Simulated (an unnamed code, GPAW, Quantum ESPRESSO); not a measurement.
## Mg2Ge: valence-band photoemission

Aim: the valence spectrum of Mg2Ge from He I to hard X-rays, and which orbitals make each feature.

Calculated with the unnamed code, Quantum ESPRESSO 7.5 and GPAW 26.7.0; DFT, PBE, plane-wave PAW, default files, scalar-relativistic, in the first sound run; inputs show where later runs differ.

The database entry behind the starting cell differs from later determinations by our own check (0.1 to 0.3 % short, probably kX units), so it need not match the best structure at ambient conditions.

### Step 1. Set-up

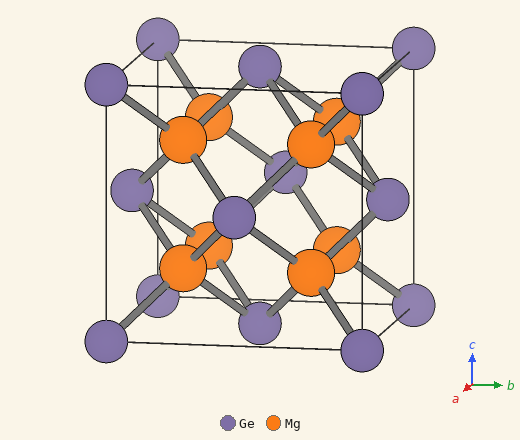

The cell as given, slightly off an axis (germanium purple, magnesium orange). This picture shows the conventional cell, with its axes. Some periodic images of atoms are drawn too.

### Step 2. Self-consistent run, DOS and bands

First the ground state, then the DOS by atom and shell, which the cross sections turn into spectra. The DOS is taken on a denser mesh than the density.

input.yaml

```yaml
crystal:
  lattice:
    - [0.0, 3.189, 3.189]
    - [3.189, 0.0, 3.189]
    - [3.189, 3.189, 0.0]
  atoms:
    - { symbol: Ge, position: [0.0, 0.0, 0.0] }
    - { symbol: Mg, position: [0.75, 0.75, 0.75] }
    - { symbol: Mg, position: [0.25, 0.25, 0.25] }
kpoints:
  mp_grid: { grid: [10, 10, 10] }
  band_path:
    path:
      - [[0.0, 0.0, 0.0], [0.5, 0.0, 0.5], [0.625, 0.25, 0.625]]
      - [[0.375, 0.375, 0.75], [0.0, 0.0, 0.0], [0.5, 0.5, 0.5], [0.5, 0.25, 0.75], [0.5, 0.0, 0.5]]
    npoints: 15
scf:
  occupations: { method: fermi_dirac, width: 0.05 }
  n_extra_bands: 10
hamiltonian:
  xc: pbe
  pseudopotentials: { kind: paw }
output:
  forces: true
  stress: true
  dos:
    projected: true
    de: 0.05
    e_range: [-30, 12]
    nscf_kmesh: { grid: [18, 18, 18] }
  fatbands: true
  write_density: true
  write_potential: true
  elf: true
  volumetric_format: npy
```

Run with:

```sh
dft run input.yaml --threads 4 --pin off --max-ram 8192MiB --backend cpu --events-out ev --progress --plain --runs-dir out
```

Numbers of over 12 decimals in the logs are rounded to 6 here.

Output:

```text
scf.n_extra_bands = 10 over 17 filled bands (N_el = 34.0): the run solves 27 bands
Engine: dft, aarch64-unknown-linux-gnu
Pseudopotentials: kind: paw
Pseudopotential: Ge, paw, valence charge 14, recommended cutoff 420 eV (normal), Ge.paw
Pseudopotential: Mg, paw, valence charge 10, recommended cutoff 420 eV (normal), Mg.paw
Functional definition: PBE
  parameter kappa = 0.804
  parameter beta = 0.066725
  exchange = pbe_x(kappa = kappa, mu = beta*pi^2/3)
  correlation = pbe_c(beta = beta)
Crystal: 3 atoms, lattice volume = 64.862 Å³
Basis set: ecut = 420 eV, 1243 PW (Γ), exchange–correlation on 64×64×64 points (8 copies of the dense FFT grid, shifted against one another)
Bands: 27, of which v1, the nominal top of the filled ones, is band 17 counted from 1 (16 counted from 0)
Symmetry: 48 space group operations
Space group: Fm-3m (ITA 225), of the structure as read, at distance tolerance 4.0e-5 Å
k-points: 47 of 1000
Non-local potential: Ge, projectors of the file, l = 0: 2, l = 1: 2, l = 2: 3, l = 3: 1
Non-local potential: Mg, projectors of the file, l = 0: 3, l = 1: 2, l = 2: 1
PAW form: soft (Blöchl's): semilocal exchange-correlation on the pseudo side does not see the compensation charge
PAW one-centre angular grid: Ge, 590 points (default); XC on 64 Gauss nodes
PAW one-centre angular grid: Mg, 110 points (default); XC on 64 Gauss nodes
Initial density: superposition of atomic densities (neutral atoms: chi_scale 0, normalization atom), corrected by the library's trained network
Initial wavefunctions: pseudopotential atomic-orbital guess
Functional: x = pbe(κ = 0.804, μ = 0.219515), c = pbe(β = 0.066725)
SCF iter   1: F=—  HF=-8143.421970 eV  |F-HF|=—  |Δ(HF+E_count)|=         —  Δρ=4.69e-3  dr2=3.72e-2  ethr=1.77e-3  ⟨swp⟩=6.1  Hψ=5878  notcnv=0  defer=7
preconditioner: auto → none  [insulator: Δε(μ)=0.245 eV  Ē_g=10.730 eV  σ=0.050 eV  W_gap=0.51  n_scr=14 (ndim 8)  ℏωp=13.0 eV  f_vac=0.038  D(μ)=0.10/eV (n_scr^D=0)  ε∞_Penn≈2.5]
SCF iter   2: F=—  HF=-8143.411452 eV  |F-HF|=—  |Δ(HF+E_count)|=   1.05e-2  Δρ=1.39e-3  dr2=1.30e-3  ethr=1.09e-4  ⟨swp⟩=2.0  Hψ=2037  notcnv=0  defer=168
SCF iter   3: F=—  HF=-8143.411469 eV  |F-HF|=—  |Δ(HF+E_count)|=   1.67e-5  Δρ=7.84e-4  dr2=3.23e-4  ethr=3.83e-6  ⟨swp⟩=2.0  Hψ=1449  notcnv=0  defer=168
SCF iter   4: F=—  HF=-8143.411541 eV  |F-HF|=—  |Δ(HF+E_count)|=   7.24e-5  Δρ=1.87e-4  dr2=2.43e-5  ethr=9.49e-7  ⟨swp⟩=2.0  Hψ=1525  notcnv=0  defer=168
SCF iter   5: F=—  HF=-8143.411540 eV  |F-HF|=—  |Δ(HF+E_count)|=   1.84e-6  Δρ=1.92e-5  dr2=1.51e-7  ethr=7.16e-8  ⟨swp⟩=2.0  Hψ=1527  notcnv=0  defer=168
SCF iter   6: F=-8143.411540 eV  HF=-8143.411540 eV  |F-HF|=1.19e-8  |Δ(HF+E_count)|=   2.04e-7  Δρ=4.14e-6  dr2=7.80e-9  ethr=2.94e-10  ⟨swp⟩=12.9  Hψ=8575  notcnv=0
SCF 1 converged in 6 iterations: F = -8143.411540 eV  dr2 = 7.80e-9
  greatest PAW one-centre occupation: 1.000 electrons in one spin orbital (limit 2), on the Mg atom at site 2 (counted from 0), in its partial waves of l = 0
NSCF: frozen V_eff on 92 k-points
NSCF: frozen V_eff on 195 k-points
SCF converged after 6 iterations
Free energy (F): -8143.411540 eV
Harris-Foulkes:  -8143.411540 eV  (|F-HF|=1.19e-8)
Internal energy: -8143.410883 eV  (E = F + TS)
E sigma→0 (E₀):  -8143.411211 eV
Entropy (-TS):   -0.000657 eV (-0.219 meV/atom)
Fermi energy:    7.028944 eV
--- Per-component energies (eV) ---
  E_band       = -851.197902
  E_kinetic    = 263.421692
  E_local      = -5735.299315  (includes V_loc(G=0)·N_el)
  E_nonlocal   = 609.284226
  E_hartree    = 2260.461431
  E_xc         = -133.896249
  E_vxc        = -139.948399  (∫ρ·V_xc dr)
  E_paw        = -2604.852441  (= ΣΔE_a)
  E_vpaw       = -369.578988  (= ΣTr[D̂ρ^β])
  E_aug_tail   = 0.000324  (compensation charges beyond the density's cutoff)
  E_ewald      = -2802.530551
  E_smearing   = -0.000657  (= −TS)
  E_closure    = -0.000000  (closes the sum)
  Σ components = -8143.411540   (vs F -8143.411540, Δ=0.00e0)
--- Forces (eV/Å), atoms counted from 1 ---
  atom   1  Ge    -0.00000000    -0.00000000     0.00000000
  atom   2  Mg    -0.00000000     0.00000000     0.00000000
  atom   3  Mg     0.00000000     0.00000000     0.00000000
  max |Σ_I F_I| component: 9.25e-18 eV/Å
--- Stress (GPa, compression-positive) ---
        1.055493      -0.000000      -0.000000
       -0.000000       1.055493      -0.000000
       -0.000000       0.000000       1.055493
  P = ⅓ Tr σ = 1.0555 GPa (10.555 kbar)
--- Band table (eV; the first three rows and the last of 47) ---
  k-point 0: bands = [... 13 lower, -2.8317, 6.9237, 6.9237, 6.9237, 7.9851, 9.7574, 9.7574, 9.7574, ... 6 higher]
  k-point 1: bands = [... 13 lower, -2.7478, 5.9251, 6.8181, 6.8181, 8.5386, 9.9483, 9.9483, 10.0187, ... 6 higher]
  k-point 2: bands = [... 13 lower, -2.5064, 4.5640, 6.5939, 6.5939, 8.4839, 10.2198, 10.2198, 11.1102, ... 6 higher]
  k-point 46: bands = [... 13 lower, -1.1014, 2.9482, 3.6074, 4.2725, 9.1642, 9.8007, 11.2858, 11.7000, ... 6 higher]
```

Wall time 12 s (4 threads of Arm Neoverse N1, shared host); peak memory 0.5 GiB; 34 s of CPU time.

Reading the cycles: dr2 is the Hartree energy of the density residual (eV), the measure of convergence; HF is the Harris–Foulkes estimate of the energy, which meets the free energy F at convergence.

Numbers from this step:

| Property | Result |
| --- | --- |
| free energy | -8143.4115 eV |
| energy at zero smearing | -8143.4112 eV |
| smearing term TS | 6.57e-4 eV |
| Fermi energy | 7.029 eV |
| symmetry operations | 48 |
| pressure | 1.055 GPa |
| gap on the k-mesh | 0.1483 eV |
| zero of energy | valence-band maximum |
| share of occupied states in no projected shell | 0.0172 of the occupied states in the window |
| gap on the path | 0.1483 eV |
| least direct gap on the path | 1.061 eV |
| valence top on path | 0 eV |

The electronic bands at the labelled points (eV, zero at the valence-band maximum; v1 is the highest filled band, c1 the lowest empty one):

```tsv
point	v4	v3	v2	v1	c1	c2	c3	c4
Γ	-9.76	0.00	0.00	0.00	1.06	2.83	2.83	2.83
X	-8.05	-4.53	-2.01	-2.01	0.15	0.56	7.92	7.92
U	-8.08	-4.09	-3.51	-1.68	0.72	3.13	6.06	6.10
jump to K	-8.08	-4.09	-3.51	-1.68	0.72	3.13	6.06	6.10
Γ	-9.76	0.00	0.00	0.00	1.06	2.83	2.83	2.83
L	-8.52	-4.85	-0.73	-0.73	1.02	2.77	2.77	4.84
W	-8.02	-3.67	-3.67	-2.70	2.78	3.74	3.79	3.79
X	-8.05	-4.53	-2.01	-2.01	0.15	0.56	7.92	7.92
```

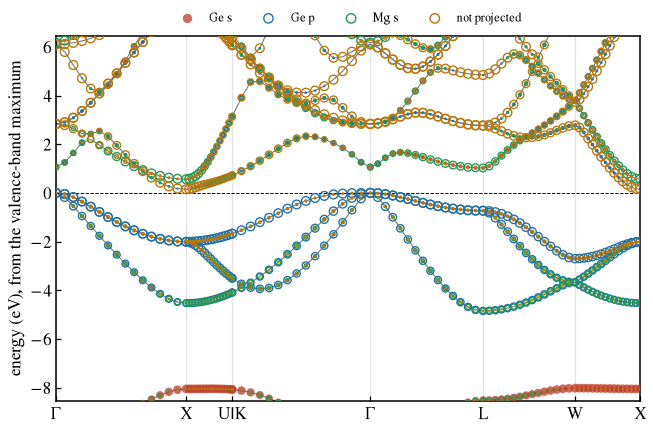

Electronic bands along the path; dots are coloured as in the legend, and their area grows with the weight.

The DOS has structure finer than the step of the table below, so its rows give means over 5 eV, whole bins alone (the curve runs from -25.2 to 6.74 eV). Peaks (eV: height): total -23.7: 100; Ge 4p -4.2: 1.61, -2.0: 1.58, 2.9: 0.230; Ge 4s -8.2: 2.16; Mg 3s -8.5: 0.456, -4.2: 0.790, 1.7: 0.810, 2.9: 0.505; Mg 3p* 2.9: 1.62, 3.5: 1.63, 5.1: 1.58, 6.4: 1.54.

* holds the states left over by the projection beside any projected weight of its own. The DOS by E, zero at the valence-band maximum; means over each step; values in states/eV/cell:

```tsv
E (eV)	total	Ge 4p	Ge 4s	Mg 3s	Mg 3p*	Ge 3d
-15	0	0	0	0	0	0
-10	0.400	0.00508	0.300	0.0911	0.00340	0
-5	0.543	0.358	0.0321	0.142	0.0111	0
0	1.14	0.601	0.0390	0.216	0.289	1.7e-4
```

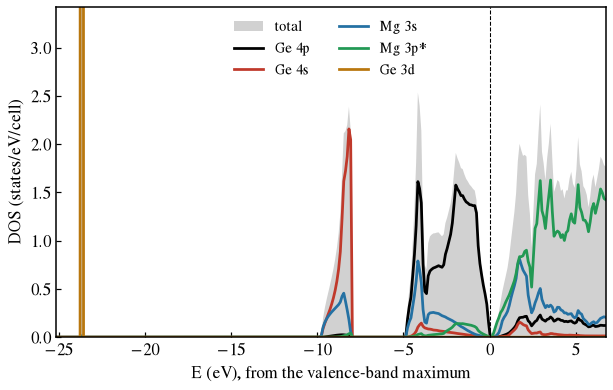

DOS, plotted against E. The peaks of deep states run off the scale.

Simulated valence spectra by photon energy, shown to 13 eV, since a deeper line would dwarf them at some energies; the 100 % can be that line's tail at the edge; this run's widths, added to any smearing of the DOS itself: Gaussian 0.3 eV, Lorentzian 0.1 eV plus 0.05 an eV of depth. Intensity against binding energy, zero at the valence-band maximum; values in % of the maximum within 13 eV:

```tsv
binding energy (eV)	21.2 eV	60 eV	1486.7 eV	5950 eV	9251.7 eV
0	13.2	9.42	10.1	4.61	3.44
2	93.7	61.8	68.9	34.5	26.5
4	72.4	67.3	63.2	34.5	27.9
6	1.82	7.61	5.17	2.99	2.73
8	2.48	69.5	70.4	70.3	70.4
10	0.913	16.1	11.2	8.37	8.13
12	-	10.8	5.17	1.53	1.28
```

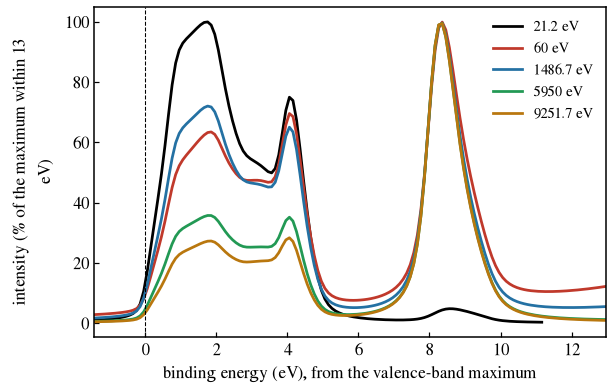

Intensity against binding energy.

Maxima picked by a test of local sharpness, so broad peaks and shoulders can be missing; peaks within 0.45 eV of a curve's cut are left out. Valence peaks, by row:

```tsv
photon energy (eV)	binding energy (eV)	height (% of the maximum within 13 eV)	main shell	its share (%)
21.2	8.584	4.79	Mg 3s	63.23
21.2	4.084	75.41	Ge 4p	92.97
21.2	1.734	100	Ge 4p	97.91
60	23.63	3070	Ge 3d	100
60	8.334	100	Ge 4s	80.04
60	4.084	69.93	Ge 4p	45.82
60	1.834	63.49	Ge 4p	69.94
1487	23.63	1278	Ge 3d	99.99
1487	8.334	100	Ge 4s	92
1487	4.084	65.21	Ge 4p	70.73
1487	1.784	72.06	Ge 4p	89.21
5950	23.63	134.4	Ge 3d	99.95
5950	8.334	100	Ge 4s	97.02
5950	4.034	35.15	Ge 4p	61.53
5950	1.784	35.76	Ge 4p	85.22
9252	23.63	60.96	Ge 3d	99.89
9252	8.334	100	Ge 4s	97.76
9252	4.034	28.36	Ge 4p	55.78
9252	1.834	27.27	Ge 4p	81.29
```

Shapes are the site's partial DOS without matrix elements, which overweights lines from ligand s bands. Intensity against emission energy less the core level's binding energy, zero at the valence-band maximum; read off at these points; values in % of the unpolarised maximum:

```tsv
emission energy less the core level's binding energy (eV)	Ge K-beta valence	Ge L3-N1	Mg L2,3
-25.0	0.377	0.209	0.0892
-24.0	0.413	0.236	0.209
-23.0	0.454	0.269	0.165
-22.0	0.502	0.310	0.0956
-21.0	0.557	0.361	0.0903
-20.0	0.623	0.425	0.0990
-19.0	0.702	0.509	0.114
-18.0	0.797	0.620	0.137
-17.0	0.913	0.772	0.168
-16.0	1.06	0.989	0.213
-15.0	1.24	1.31	0.281
-14.0	1.47	1.83	0.392
-13.0	1.79	2.74	0.592
-12.0	2.22	4.57	1.03
-11.0	2.86	9.25	2.40
-10.0	3.88	26.3	14.7
-9.0	5.39	77.0	60.2
-8.8	5.74	88.5	64.9
-8.4	6.48	99.8	58.1
-8.0	7.33	86.3	33.6
-7.0	10.9	26.5	4.28
-6.0	19.2	10.0	2.98
-5.0	39.3	7.80	22.9
-4.0	66.5	12.5	98.3
-3.0	83.8	11.9	62.4
-2.0	98.9	8.20	41.0
-1.8	99.9	7.44	35.4
-1.0	89.0	4.51	14.3
0.0	50.9	1.97	1.73
1.0	23.3	1.07	0.451
```

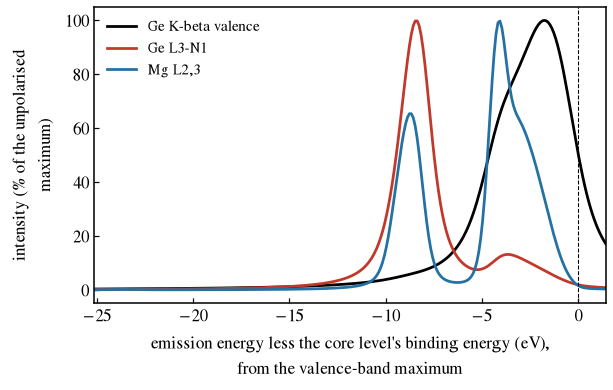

Intensity against emission energy less the core level's binding energy.

Window up to 6.7 eV. Shell moments, by row:

```tsv
element	shell	occupied states an atom	centre of occupied part (eV)	rms width of occupied part (eV)	centre up to the window's top (eV)	rms width up to the window's top (eV)
Ge	4s	1.724	-7.786	1.885	-6.513	3.903
Ge	4p	4.599	-2.326	1.333	-1.32	2.653
Ge	3d	9.998	-23.65	0.1594	-23.65	0.3431
Mg	3s	0.6833	-5.179	2.783	-0.2579	4.628
Mg	3p*	0.1556	-2.176	1.75	3.86	2.112
```

The broadened DOS, unweighted empty DOS has structure finer than the step of the table below, so its rows give means over 0.5 eV, whole bins alone (the curve runs from -0.959 to 6.14 eV). Peaks (eV: height): 1.84: 1.82, 2.94: 1.94.

Broadened DOS, unweighted empty DOS against E, zero at the valence-band maximum; means over each step:

```tsv
E (eV)	broadened DOS, unweighted empty DOS (states/eV/cell)
-0.5	2.6e-4
0.0	0.0296
0.5	0.266
1.0	0.732
1.5	1.43
2.0	1.74
2.5	1.54
3.0	1.91
3.5	1.84
4.0	1.60
4.5	1.57
5.0	1.71
5.5	1.60
```

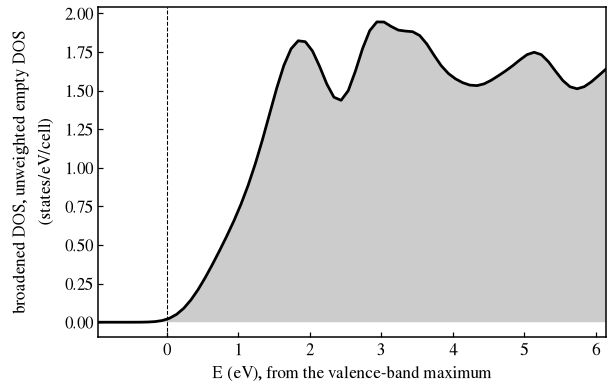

Broadened DOS, unweighted empty DOS against E.

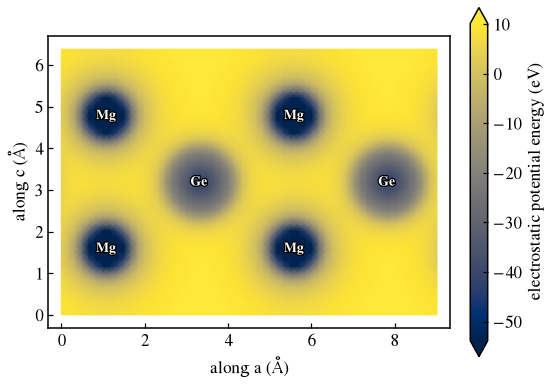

Electrostatic potential energy in the ac plane of a cell with a along [110], b along [-110] and c along [001] of the cube at fractional y = 0.000, with atoms of Ge and Mg within 0.2 Å of it. With pseudopotentials it is smooth inside the atoms' cores, unlike the true potential. The map starts off the cell's origin, so that atoms lie inside it.

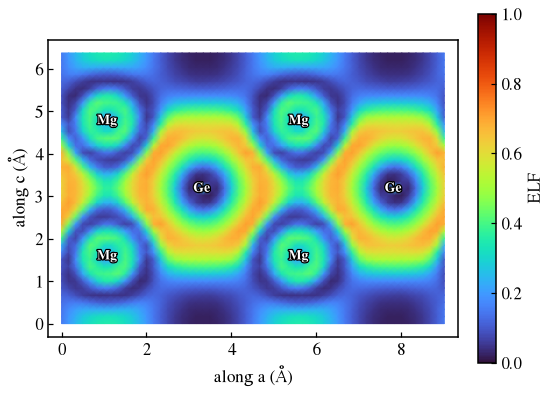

ELF in the ac plane of a cell with a along [110], b along [-110] and c along [001] of the cube at fractional y = 0.000, with atoms of Ge and Mg within 0.2 Å of it. It is the smooth field of the valence electrons, not physical close to the nuclei. The map starts off the cell's origin, so that atoms lie inside it.

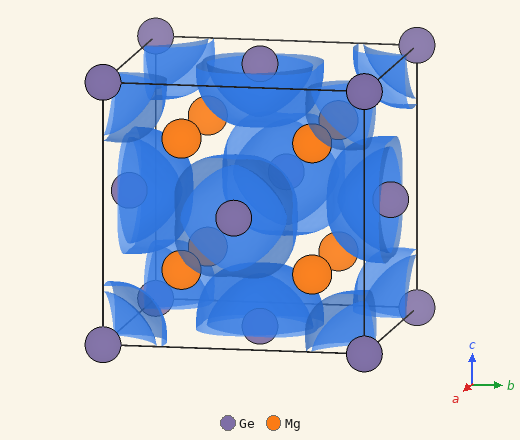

Surface of ELF = 0.62.

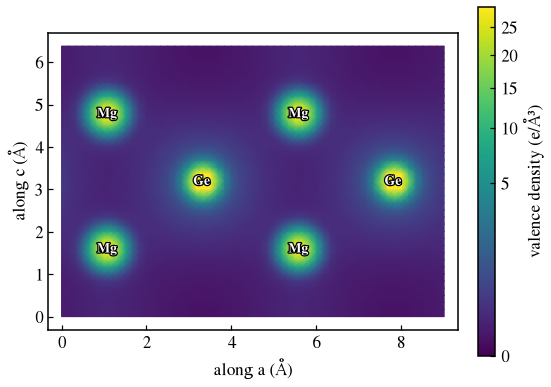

Valence density in the ac plane of a cell with a along [110], b along [-110] and c along [001] of the cube at fractional y = 0.000, with atoms of Ge and Mg within 0.2 Å of it. It is the smooth field of the valence electrons, not physical close to the nuclei. The map starts off the cell's origin, so that atoms lie inside it. The colour scale is stretched toward low values.

The spectra weight each projected shell by its atomic cross section (Dirac–Hartree–Slater) and angular factor, for unpolarised light with the analyser at 45° from the beam. Broadening, on top of any smearing of the DOS itself: a Gaussian of 0.3 eV and a Lorentzian of 0.1 eV plus 0.05 times the binding energy (full widths), Fermi edge at 77 K. Curves are cut 10 eV under the photon energy, above any shell that the free atom's threshold puts out of reach, or at the lower edge of the window: 11.2 eV at 21.2 eV, 25.2 eV at 60 eV, 25.2 eV at 1486.7 eV, 25.2 eV at 5950 eV and 25.2 eV at 9251.7 eV. A star in tables and legends marks shells that hold the states left over by the projection (1.7 % of the filled ones), a stand-in for orbitals that the files don't project on. Dipole terms alone, which is rough above 3 keV; no background, satellites or final-state effects.

How the area divides among the shells (%):

```tsv
shell	21.2 eV	60 eV	1486.7 eV	5950 eV	9251.7 eV
Ge 4s	0.1	2.0	5.1	29.4	43.8
Ge 4p	94.8	2.2	7.1	18.4	19.9
Ge 3d	0.0	94.3	86.7	49.6	33.2
Mg 3s	4.6	1.2	1.0	2.6	3.0
```

[end of part 1 of 8]

[Logs are printed without paths, hosts, clocks, repeated set-up lines and the standing remarks that a program may print on its own settings, such as how far it seeks lower states.]

[Hosts, paths, dates, database ids (printed as entryN), source tags and the programs' standing remarks are cut or masked in the printed files.]

[Maps of the electrostatic potential energy from the unnamed code leave out the sawtooth potential of an applied field or a dipole correction, so their vacuum need not be flat; work functions include it.]

[Peak lists hold at most the 14 tallest peaks of each spectrum; further lines can be left out.]
